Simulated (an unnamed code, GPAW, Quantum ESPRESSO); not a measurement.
# Monolayer T-CdI2: surface electronic structure, part 2 of 7

Aim: the bands that angle-resolved photoemission would see on monolayer T-CdI2, and the vacuum level.

unnamed code, Quantum ESPRESSO 7.5 and GPAW 26.7.0; DFT, PBEsol, plane-wave PAW, default files, scalar-relativistic (the session's first sound run).

So far, gap on the k-mesh (eV): step 3 (relaxing the atoms) 2.55.

### 4. Layer-resolved bands, DOS and potential

The main run: bands along the zone's path, the projected DOS and the planar potential.

input.yaml reads:

```yaml
crystal:
  lattice:
    - [4.2957711967, 3.0e-10, 0.0]
    - [-2.1478855986, 3.7202469851, 0.0]
    - [0.0, 0.0, 18.4259561762]
  atoms:
    - { symbol: I, position: [0.0, 0.0, 0.5902117784] }
    - { symbol: Cd, position: [0.3333333333, 0.6666666667, 0.5] }
    - { symbol: I, position: [0.6666666667, 0.3333333333, 0.4097882216] }
kpoints:
  mp_grid: { grid: [6, 6, 1] }
scf:
  occupations: { method: fermi_dirac, width: 0.02 }
  n_extra_bands: 8
hamiltonian:
  xc: pbesol
  pseudopotentials: { kind: paw }
output:
  forces: true
  write_potential: true
  volumetric_format: []
  efg: { contact_densities: true }
  dos:
    projected: true
    de: 0.05
    e_range: [-30, 12]
    method: { smearing: { sigma: 0.12, scheme: gaussian } }
  eigenstates:
    kpoints:
      - [0.33333333, 0.33333333, 0.0]
      - [0.31666667, 0.31666667, 0.0]
      - [0.3, 0.3, 0.0]
      - [0.28333333, 0.28333333, 0.0]
      - [0.26666667, 0.26666667, 0.0]
      - [0.25, 0.25, 0.0]
      # [... 40 more points ...]
      - [0.36666667, 0.26666667, 0.0]
      - [0.35, 0.3, 0.0]
    e_range: [-8.0, 6.0]
    unfold:
      supercell_matrix: [[1, 0, 0], [0, 1, 0], [0, 0, 1]]
      layers:
        axis: 3
        edges: [0.189949, 0.430276, 0.453517, 0.546483, 0.569724, 0.810051]
```

Command:

```
dft run input.yaml --threads 8 --pin off --max-ram 14336MiB --backend cpu --events-out ev --progress --plain --runs-dir out
```

Numbers of over 12 decimals in the logs are rounded to 6 here.

The log of the run:

```text
[...]
Cd, I: output.efg is read without spin–orbit coupling, which moves field gradients at and beside such atoms by some per cent and up to a factor of two; PAW files take it under magnetization.noncollinear and magnetization.spin_orbit
[...]
Crystal: 3 atoms, lattice volume = 294.471 Å³
Basis set: ecut = 420 eV, 5719 PW (Γ), exchange–correlation on 60×60×250 points (8 copies of the dense FFT grid, shifted against one another)
Bands: 35, of which v1, the nominal top of the filled ones, is band 27 counted from 1 (26 counted from 0)
Symmetry: 12 space group operations
[...]
k-points: 7 of 36
[...]
SCF iter   1: F=—  HF=-23050.286508 eV  |F-HF|=—  |Δ(HF+E_count)|=         —  Δρ=1.97e-3  dr2=1.13e-2  ethr=1.77e-3  ⟨swp⟩=11.6  Hψ=1364  notcnv=0
[...]
SCF iter   7: F=-23050.283922 eV  HF=-23050.283922 eV  |F-HF|=2.32e-9  |Δ(HF+E_count)|=   3.59e-7  Δρ=6.53e-7  dr2=1.60e-9  ethr=1.85e-10  ⟨swp⟩=18.1  Hψ=1827  notcnv=0
SCF 1 converged in 7 iterations: F = -23050.283922 eV  dr2 = 1.60e-9
[...]
SCF converged after 7 iterations
Free energy (F): -23050.283922 eV
[...]
Internal energy: -23050.283922 eV  (E = F + TS)
E sigma→0 (E₀):  -23050.283922 eV
Fermi energy:    -0.629468 eV
[...]
--- Forces (eV/Å), atoms counted from 1 ---
  atom   1  I      0.00000000    -0.00000000     0.03179663
  atom   2  Cd     0.00000000     0.00000000     0.00000000
  atom   3  I     -0.00000000     0.00000000    -0.03179663
  max |Σ_I F_I| component: 6.94e-18 eV/Å
--- PAW observables at the nuclei: V_zz in 10²¹ V/m², potentials from the cell's mean, atoms counted from 1 ---
  atom   1  I  V_zz =   -10.586374   η = 0.0000   by run symmetry: allowed
            electrostatic potential = -8879.109647 V   contact ρ = 1601686.906821 e/Å³
  atom   2  Cd V_zz =    +0.669947   η = 0.0000   by run symmetry: allowed
            electrostatic potential = -7694.818738 V   contact ρ = 1034362.132437 e/Å³
  atom   3  I  V_zz =   -10.586374   η = 0.0000   by run symmetry: allowed
            electrostatic potential = -8879.109647 V   contact ρ = 1601686.906821 e/Å³
--- Band table (eV; the first three rows and the last of 7) ---
  k-point 0: bands = [... 23 lower, -2.2225, -2.2225, -1.9281, -1.9281, 0.9606, 2.4684, 4.1618, 4.2374, ... 4 higher]
  k-point 1: bands = [... 23 lower, -2.5769, -2.5628, -2.4644, -1.9110, 1.4628, 3.1382, 3.8808, 4.3829, ... 4 higher]
  k-point 2: bands = [... 23 lower, -3.2544, -3.0857, -2.2939, -2.0022, 1.0175, 3.3009, 4.4009, 5.1165, ... 4 higher]
  k-point 6: bands = [... 23 lower, -4.2134, -3.8399, -2.3780, -2.3780, 1.3654, 4.4386, 4.4386, 5.7873, ... 4 higher]
```

The job ended after 3.8 s (8 threads of Arm Neoverse V2, shared host; peak memory 0.84 GiB; 24 s of CPU time).

This step gave:

- free energy: -23050.2839 eV
- Fermi energy: -0.6295 eV
- zero of energy: valence-band maximum
- share of occupied states in no projected shell: 0.0095 of the occupied states in the window
- upper vacuum level less the lowest empty level (Kohn–Sham affinity): 3.879 eV

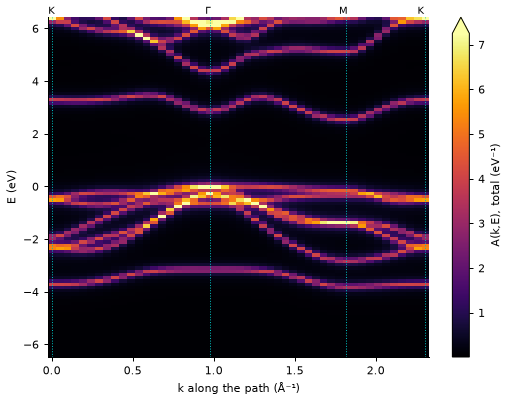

A(k,E), total over k along the path and E. Zero: valence-band maximum.

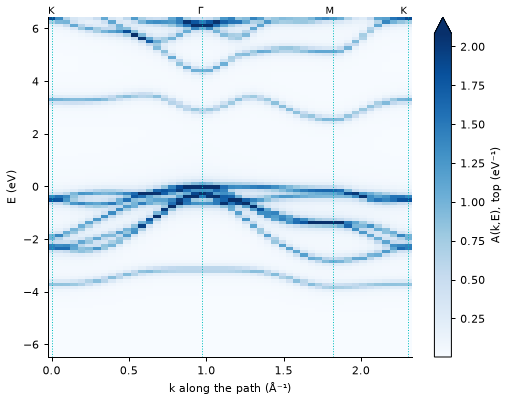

A(k,E), top over k along the path and E. Zero: valence-band maximum.

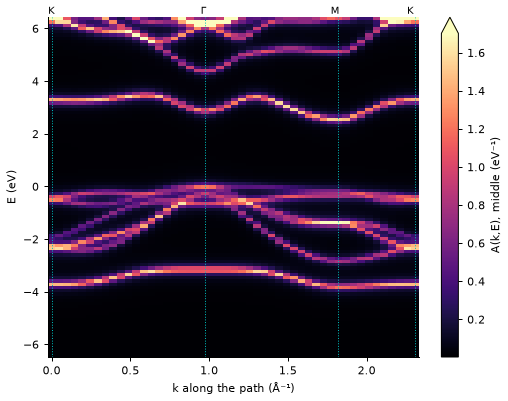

A(k,E), middle over k along the path and E. Zero: valence-band maximum.

Peaks of A(k,E) at the labelled points: for each region the eleven nearest the zero at most, each over 6 % of that point's highest, and the highest may be left out; weight and spread sum the levels within three half widths or 0.3 eV, so near peaks share levels. Peaks of the spectral function, the first 40 of 63 rows:

```csv
point,weight on,E (eV),A (1/eV),weight near the peak,rms spread of levels (eV)
K,total,-3.7,3.983,1,0
K,total,-2.3,8.146,2,0
K,total,-1.94,4.323,1,0
K,total,-0.46,7.899,2,0
K,total,3.28,3.974,1,0
K,total,6.34,7.882,2,0
K,top,-3.7,0.84,0.21,0
K,top,-2.3,2.253,0.55,0
K,top,-1.94,1.495,0.353,0
K,top,-0.46,2.499,0.633,0
K,top,3.28,1.051,0.264,0
K,top,6.34,1.94,0.492,0
K,middle,-3.7,1.462,0.368,0
K,middle,-2.3,2.334,0.582,0
K,middle,-1.94,0.488,0.095,0
K,middle,-0.46,1.749,0.443,0
K,middle,3.28,1.465,0.369,0
K,middle,6.34,3.25,0.825,0
Γ,total,-3.16,3.981,1,0
Γ,total,-0.66,4.479,1,0
Γ,total,-0.32,8.631,2,0
Γ,total,-0.02,8.578,4,0.147
Γ,total,2.88,3.954,1,0
Γ,total,4.38,4.03,1,0
Γ,total,6.16,13.45,4,0.042
Γ,top,-3.16,0.946,0.237,0
Γ,top,-0.66,1.346,0.295,0
Γ,top,-0.32,2.959,0.688,0
Γ,top,-0.02,2.942,1.375,0.147
Γ,top,2.88,0.86,0.217,0
Γ,top,4.38,1.07,0.266,0
Γ,top,6.16,3.071,0.923,0.041
Γ,middle,-3.16,1.657,0.417,0
Γ,middle,-0.66,1.025,0.242,0
Γ,middle,-0.32,1.082,0.242,0
Γ,middle,-0.02,1.224,0.528,0.147
Γ,middle,2.88,1.378,0.35,0
Γ,middle,4.38,0.942,0.234,0
Γ,middle,6.18,4.077,1.069,0.021
M,total,-3.8,4.019,1,0
```

The DOS has structure finer than the step of the table below, so its rows give means over 2 eV, whole bins alone (the curve runs from -13.7 to 7.41 eV). Peaks (eV: height): total -11.3: 11.9, -7.2: 29.4, -0.6: 7.90, 7.1: 8.74; I 5p -2.6: 2.78, -1.9: 4.51, -1.4: 5.99, -0.6: 7.61; Cd 4d -7.2: 28.8; I 5s -11.3: 11.4; Cd 5s -3.7: 1.50, 2.5: 0.366, 3.1: 1.66, 3.4: 1.53.

* holds the states left over by the projection beside any projected weight of its own. DOS against E, zero at the valence-band maximum; means over each step; values in states/eV/cell:

```csv
E (eV),total,I 5p,Cd 4d,I 5s,Cd 5s,Cd 5p*
-12,2.00,0.0106,0.0479,1.87,0.0614,0.00320
-10,0.00187,0,6.9e-5,0.00179,2.2e-6,0
-8,4.86,0.0819,4.73,0.0411,0.00230,0.00344
-6,0.143,0.00230,0.136,0.00429,1.5e-4,8.4e-5
-4,0.996,0.593,0.0111,0.0436,0.341,0.00694
-2,2.42,2.30,0.0184,0.00673,0.00905,0.0869
0,2.59,2.50,0.0541,0.00162,0.00277,0.0258
2,0.301,0.107,3.8e-4,0.00532,0.154,0.0337
4,0.792,0.271,5.2e-4,0.0151,0.358,0.147
6,3.37,0.0742,4.4e-4,0.00299,0.0269,3.26
```

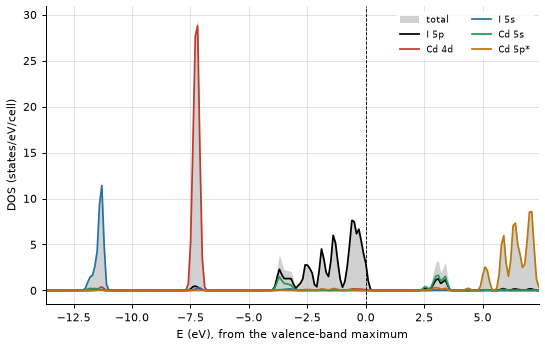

DOS, plotted against E.

This run's widths, added to any smearing of the DOS itself: Gaussian 0.35 eV, Lorentzian 0.05 eV. Table of intensity by binding energy, zero at the valence-band maximum; values in % of the maximum within 13 eV:

```csv
binding energy (eV),21.2 eV,60 eV,600 eV,1486.7 eV,5950 eV
-1,0.333,0.0158,0.0354,0.0577,0.197
0,31.8,1.00,2.87,5.01,18.2
1,21.6,0.514,1.81,3.28,12.4
2,24.8,0.607,2.09,3.78,14.2
3,8.62,0.260,0.888,1.59,6.36
4,4.43,0.193,0.548,0.936,3.71
5,0.206,0.0904,0.0995,0.110,0.180
6,0.354,0.299,0.304,0.310,0.349
7,48.1,48.3,48.3,48.4,48.8
8,1.13,1.10,1.10,1.11,1.15
9,0.164,0.148,0.155,0.161,0.222
10,0.0715,0.0642,0.0808,0.0973,0.265
11,-,0.608,1.96,3.31,17.3
12,-,0.167,0.745,1.32,7.25
13,-,0.0176,0.0302,0.0428,0.171
```

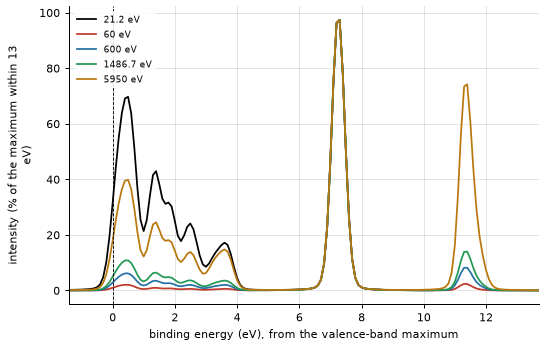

Intensity, plotted against binding energy.

Maxima picked by a test of local sharpness, so broad peaks and shoulders can be missing; peaks within 0.45 eV of a curve's cut are left out. Valence peaks, by row:

```csv
photon energy (eV),binding energy (eV),height (% of the maximum within 13 eV),main shell,its share (%)
21.2,7.269,100,Cd 4d,96.59
21.2,3.619,17.28,I 5p,98.58
21.2,2.469,24.21,I 5p,99.18
21.2,1.819,31.74,I 5p,99.2
21.2,1.369,43.49,I 5p,99.39
21.2,0.4685,70.31,I 5p,98.88
60,7.269,100,Cd 4d,99.9
600,11.32,8.421,I 5s,86.38
600,7.269,100,Cd 4d,99.56
600,0.4685,6.222,I 5p,87.49
1487,11.37,14.37,I 5s,91.82
1487,7.269,100,Cd 4d,99.18
1487,1.369,6.536,I 5p,96.71
1487,0.4685,10.96,I 5p,92.79
5950,11.37,76.19,I 5s,97.82
5950,7.269,100,Cd 4d,96.27
5950,3.619,14.8,I 5p,65.03
5950,2.469,13.93,I 5p,97.39
5950,1.369,24.86,I 5p,98.26
5950,0.4685,40.17,I 5p,97.79
```

From the valence-band maximum. The planar mean, electrostatic potential by z:

```csv
z (Å),"planar mean, electrostatic potential (eV)"
0,6.43
1,6.43
2,6.43
3,6.43
4,6.42
5,6.40
6,5.91
7,0.540
8,-0.914
9,-2.03
10,-1.24
11,0.347
12,4.55
13,6.33
14,6.42
15,6.43
16,6.43
17,6.43
18,6.43
```

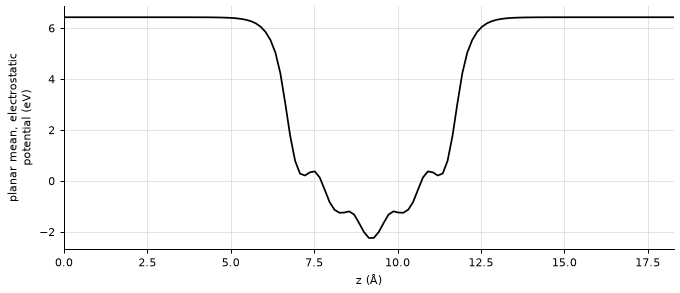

Planar mean, electrostatic potential against z.

Sums over each group's atoms; left-over states aren't shared out by site. Site centres, by row:

```csv
group,element,shell,occupied states,centre of occupied part (eV),centre up to the window's top (eV)
layer 1,I,5s,1.974,-11.09,-10.91
layer 1,I,5p,5.486,-1.46,-1.049
layer 2,Cd,5s,0.834,-4.699,-0.1804
layer 2,Cd,4d,9.992,-7.187,-7.184
layer 3,I,5s,1.974,-11.09,-10.91
layer 3,I,5p,5.486,-1.46,-1.049
```

Window up to 7.4 eV. Shell moments, by row:

```csv
element,shell,occupied states an atom,centre of occupied part (eV),rms width of occupied part (eV),centre up to the window's top (eV),rms width up to the window's top (eV)
I,5s,1.974,-11.09,1.468,-10.91,2.16
I,5p,5.486,-1.46,1.366,-1.049,1.958
Cd,5s,0.834,-4.699,2.932,-0.1804,4.439
Cd,5p*,0.2528,-2.052,1.934,6.112,1.613
Cd,4d,9.992,-7.187,0.9081,-7.184,0.9296
```

Recipe: projected DOS times atomic cross section and asymmetry factor (linear light, 54.7° from the polarisation), occupied states only, Fermi edge at 300 K, a Lorentzian width of 0.05 eV growing by 0 eV per eV of binding energy, and a resolution of 0.35 eV. Each atom is damped by exp[−depth/(λ cos θ)], θ = 60° from the normal, λ from the universal curve. Curves are cut 10 eV under the photon energy, above any shell that the free atom's threshold puts out of reach, or at the lower edge of the window: 10.3 eV at 21.2 eV, 13.7 eV at 60 eV, 13.7 eV at 600 eV, 13.7 eV at 1486.7 eV and 13.7 eV at 5950 eV. A star in tables and legends marks shells that hold the states left over by the projection (0.9 % of the filled ones), a stand-in for orbitals that the files don't project on. Matrix elements of the solid and inelastic losses aren't modelled, nor non-dipole terms, which matter above 3 keV.

Share of each shell in the spectrum's area (%), by photon energy:

```csv
shell,21.2 eV,60 eV,600 eV,1486.7 eV,5950 eV
I 5s,0.0,1.4,6.5,10.0,26.8
I 5p,69.7,3.9,13.8,21.9,40.1
Cd 5s,0.0,0.1,0.5,0.8,2.1
Cd 4d,30.2,94.5,79.1,67.2,30.9
```

Regions along c: top from 10.5 to 14.9 Å, middle from 8.4 to 10.1 Å.

States with weight above 0.08 nearest the zero at K of the zone, within the window kept, -3.8 to 6.5 eV (levels that the program groups as degenerate share a row):

```csv
E (eV),"weight, total","weight, top","weight, middle"
-3.71,1.00,0.21,0.37
-2.30,2.00,0.55,0.58
-1.93,1.00,0.35,0.10
-0.47,2.00,0.63,0.44
3.28,1.00,0.26,0.37
6.35,2.00,0.49,0.82
```

States with weight above 0.08 nearest the zero at Γ of the zone, within the window kept, -3.8 to 6.5 eV (levels that the program groups as degenerate share a row):

```csv
E (eV),"weight, total","weight, top","weight, middle"
-3.16,1.00,0.24,0.42
-0.67,1.00,0.29,0.24
-0.31,2.00,0.69,0.24
-0.02,2.00,0.69,0.29
2.87,1.00,0.22,0.35
4.38,1.00,0.27,0.23
6.07,1.00,0.24,0.05
6.15,1.00,0.35,0.05
6.17,2.00,0.33,0.97
```

States with weight above 0.08 nearest the zero at M of the zone, within the window kept, -3.8 to 6.5 eV (levels that the program groups as degenerate share a row):

```csv
E (eV),"weight, total","weight, top","weight, middle"
-3.80,1.00,0.22,0.36
-2.82,1.00,0.30,0.23
-1.39,1.00,0.30,0.27
-1.39,1.00,0.30,0.20
-0.34,1.00,0.29,0.28
-0.15,1.00,0.37,0.10
2.55,1.00,0.24,0.39
5.13,1.00,0.28,0.23
6.40,1.00,0.30,0.27
```

The largest force component on a free atom is 0.032 eV/Å, a little over the usual target of 0.03 eV/Å.

### 5. With spin–orbit coupling

This step: DFT, PBEsol, plane-wave PAW, default files, with spin-orbit coupling (unnamed code).

Spin–orbit coupling splits and shifts levels of heavy atoms, so the bands are solved again with spinors.

input.yaml reads:

```yaml
crystal:
  lattice:
    - [4.2957711967, 3.0e-10, 0.0]
    - [-2.1478855986, 3.7202469851, 0.0]
    - [0.0, 0.0, 18.4259561762]
  atoms:
    - { symbol: I, position: [0.0, 0.0, 0.5902117784] }
    - { symbol: Cd, position: [0.3333333333, 0.6666666667, 0.5] }
    - { symbol: I, position: [0.6666666667, 0.3333333333, 0.4097882216] }
kpoints:
  mp_grid: { grid: [6, 6, 1] }
  band_path:
    path:
      - [0.3333333333333, 0.3333333333333, 0.0]
      - [0.0, 0.0, 0.0]
      - [0.5, 0.0, 0.0]
      - [0.3333333333333, 0.3333333333333, 0.0]
    npoints: 20
scf:
  occupations: { method: fermi_dirac, width: 0.02 }
  n_extra_bands: 16
hamiltonian:
  xc: pbesol
  pseudopotentials: { kind: paw_fr }
output:
  forces: true
  write_potential: true
  volumetric_format: []
  fatbands: true
magnetization:
  noncollinear: true
  spin_orbit: true
```

The log of the run:

```text
[...]
non-collinear run that drives no moment, with spin-orbit: no starting moment large enough to seed its density (crystal.atoms[].spin), no starting occupations that ask for one, no magnetisation constraint and no magnetic field, so the semilocal B_xc is pinned to zero
Crystal: 3 atoms, lattice volume = 294.471 Å³
Basis set: ecut = 420 eV, 5719 PW (Γ), exchange–correlation on 60×60×250 points (8 copies of the dense FFT grid, shifted against one another)
Bands: 70, of which v1, the nominal top of the filled ones, is band 54 counted from 1 (53 counted from 0)
Symmetry: 12 space group operations + 12 with time reversal
[...]
k-points: 7 of 36
Projection manifold: j_resolved (fully-relativistic pseudo-atomic orbitals)
[...]
SCF iter   1: F=—  HF=-23059.217636 eV  |F-HF|=—  |Δ(HF+E_count)|=         —  Δρ=1.18e-2  dr2=1.03e0  dr2_m=0.00e0 (ungated)  ethr=1.98e-3  |M|=0.00e0 ∫|m|=0.00e0 μB  |m|>n=0.0e0 m-floor=0.0e0 τ_xc=0.0e0  β_m=0.30  ⟨swp⟩=3.0  Hψ=1807  notcnv=0
[...]
spin=Noncollinear: Resta preconditioning applied to the charge; magnetization (m_x, m_y, m_z) channels mix plain (no charge-response kernel on spin).
SCF iter   2: F=—  HF=-23058.959273 eV  |F-HF|=—  |Δ(HF+E_count)|=   2.58e-1  Δρ=7.10e-3  dr2=2.58e-1  dr2_m=0.00e0 (ungated)  ethr=1.90e-3  |M|=0.00e0 ∫|m|=0.00e0 μB  |m|>n=0.0e0 m-floor=0.0e0 τ_xc=0.0e0  β_m=0.44  ⟨swp⟩=3.1  Hψ=363  notcnv=0
[...]
SCF iter   8: F=-23058.881451 eV  HF=-23058.881451 eV  |F-HF|=5.52e-9  |Δ(HF+E_count)|=   1.08e-7  Δρ=1.32e-6  dr2=4.52e-9  dr2_m=0.00e0 (ungated)  ethr=1.85e-10  |M|=0.00e0 ∫|m|=0.00e0 μB  |m|>n=0.0e0 m-floor=0.0e0 τ_xc=0.0e0  ⟨swp⟩=18.9  Hψ=1958  notcnv=0
SCF 1 converged in 8 iterations: F = -23058.881451 eV  dr2 = 4.52e-9
[...]
SCF converged after 8 iterations
Magnetization: |M| = 0.0000 μB,  M = (+0.0000, +0.0000, +0.0000) μB
Absolute magnetization: 0.0000 μB (∫|m|)
  site 0: m = (+0.0000, +0.0000, +0.0000) μB, |m| = 0.0000 μB  (R = 1.23 Å)
  site 1: m = (+0.0000, +0.0000, +0.0000) μB, |m| = 0.0000 μB  (R = 1.23 Å)
  site 2: m = (+0.0000, +0.0000, +0.0000) μB, |m| = 0.0000 μB  (R = 1.23 Å)
Free energy (F): -23058.881451 eV
[...]
Internal energy: -23058.881451 eV  (E = F + TS)
E sigma→0 (E₀):  -23058.881451 eV
Fermi energy:    -0.468195 eV
[...]
--- Forces (eV/Å), atoms counted from 1 ---
  atom   1  I      0.00000000    -0.00000000     0.04465556
  atom   2  Cd     0.00000000     0.00000000     0.00000000
  atom   3  I     -0.00000000     0.00000000    -0.04465556
  max |Σ_I F_I| component: 1.39e-17 eV/Å
--- Band table (eV; the first three rows and the last of 7) ---
  k-point 0: bands = [... 50 lower, -1.8553, -1.8553, -1.5793, -1.5793, 0.9911, 0.9911, 2.4700, 2.4700, ... 12 higher]
  k-point 1: bands = [... 50 lower, -2.2439, -2.2439, -1.7738, -1.7738, 1.4878, 1.4878, 3.1354, 3.1354, ... 12 higher]
  k-point 2: bands = [... 50 lower, -2.4591, -2.4591, -1.8002, -1.8002, 1.0427, 1.0427, 3.3026, 3.3026, ... 12 higher]
  k-point 6: bands = [... 50 lower, -2.4221, -2.4221, -2.2456, -2.2456, 1.3781, 1.3781, 4.4117, 4.4117, ... 12 higher]
```

It took 52 s on 8 threads; peak memory 2.6 GiB; 6.8 min of CPU time.

Numbers from this step:

- free energy: -23058.8815 eV
- Fermi energy: -0.4682 eV
- gap on the k-mesh: 2.244 eV
- gap on the path: 2.244 eV
- least direct gap on the path: 2.476 eV
- valence top on path: 0 eV
- ionisation potential, upper face: 6.089 eV
- upper vacuum level less the lowest empty level (Kohn–Sham affinity): 3.845 eV
- ionisation potential, lower face: 6.089 eV

Electronic bands along the path, in eV, zero at the valence-band maximum; v1 is the highest filled band, c1 the lowest empty one:

```csv
point,v4,v3,v2,v1,c1,c2
K,-0.84,-0.84,-0.67,-0.67,2.96,2.96
Γ,-0.28,-0.28,0.00,0.00,2.57,2.57
M,-0.95,-0.95,-0.23,-0.23,2.24,2.24
K,-0.84,-0.84,-0.67,-0.67,2.96,2.96
```

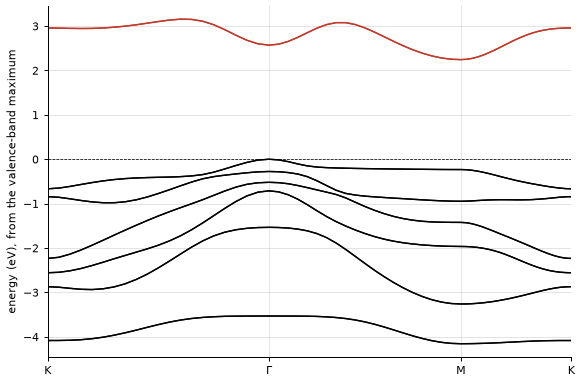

Electronic bands along the path; lines of filled and empty bands in two colours.

The two runs compared:

```csv
quantity,this run,base run,difference
"ionisation potential, upper face (eV)",6.0894,6.4256,-0.336
upper vacuum level less the lowest empty level (Kohn–Sham affinity) (eV),3.8452,3.8793,-0.0341
gap on the k-mesh (eV),2.2442,2.5463,-0.302
```

The two runs differ clearly in the gap on the k-mesh: 2.24 eV against 2.55 eV.

(Part 2 of 7 ends here.)

[Logs are printed without paths, hosts, clocks, repeated set-up lines and the standing remarks that a program may print on its own settings, such as how far it seeks lower states.]

[Hosts, paths, dates, database ids (printed as entryN), source tags and the programs' standing remarks are cut or masked in the printed files.]

[Maps of the electrostatic potential energy from the unnamed code leave out the sawtooth potential of an applied field or a dipole correction, so their vacuum need not be flat; work functions include it.]
